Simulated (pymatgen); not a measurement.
# RbFeS₂ seen with X-rays and with neutrons

RbFeS₂ in the orthorhombic space group Immm; a = 5.349 Å, b = 6.812 Å and c = 11.531 Å (computed by DFT). Both patterns were computed from this one structure by kinematic theory, for Cu Kα₁ radiation (1.5406 Å) and neutrons of 1.5402 Å (nuclear scattering alone). The axis d doesn’t depend on the wavelength, so lines of the same planes stand at the same place.

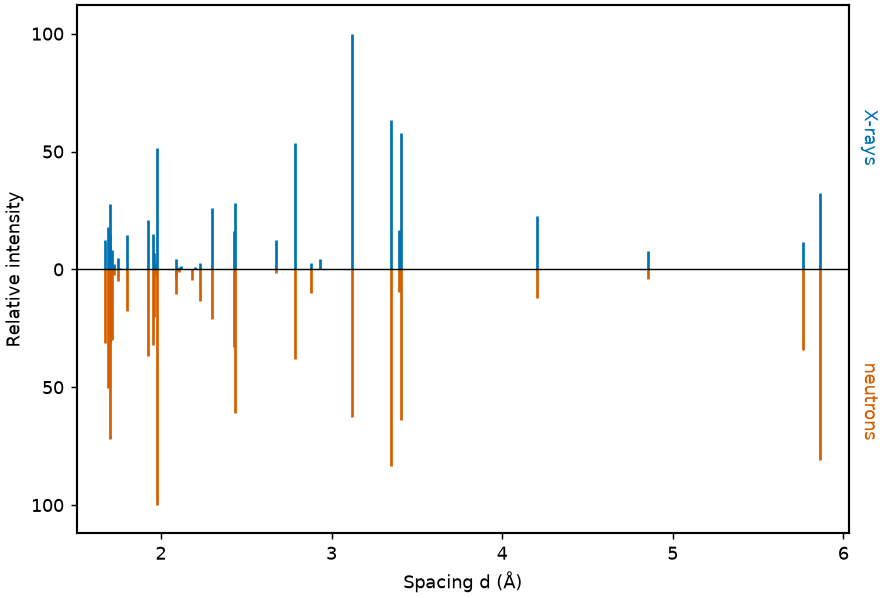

In the range that both cover, (103) (d = 3.121 Å) is the strongest line with X-rays and (222) (d = 1.976 Å) with neutrons. (011) goes from 33 % with X-rays to 81 % with neutrons. (103) goes from 100 % with X-rays to 63 % with neutrons. X-rays scatter from electrons, so Rb with 37 of them outweighs S with 16, and the atoms' scattering falls off towards small d. Neutrons scatter from nuclei, without such a fall-off, and with scattering lengths that have nothing to do with the number of electrons: 7.1 fm for Rb, 9.4 fm for Fe and 2.8 fm for S. Both patterns are scaled to their strongest line in the range shown; lines under about 1 % are missing. The run says nothing on whether this crystal structure is the stable one.

Measured cost of the runs behind these results (pymatgen, RbFeS2), all on 1 thread of Arm Neoverse V2, shared host:

| run | wall time |
| --- | --- |
| X-ray powder pattern | 1.2 s |
| neutron powder pattern | 1.2 s |
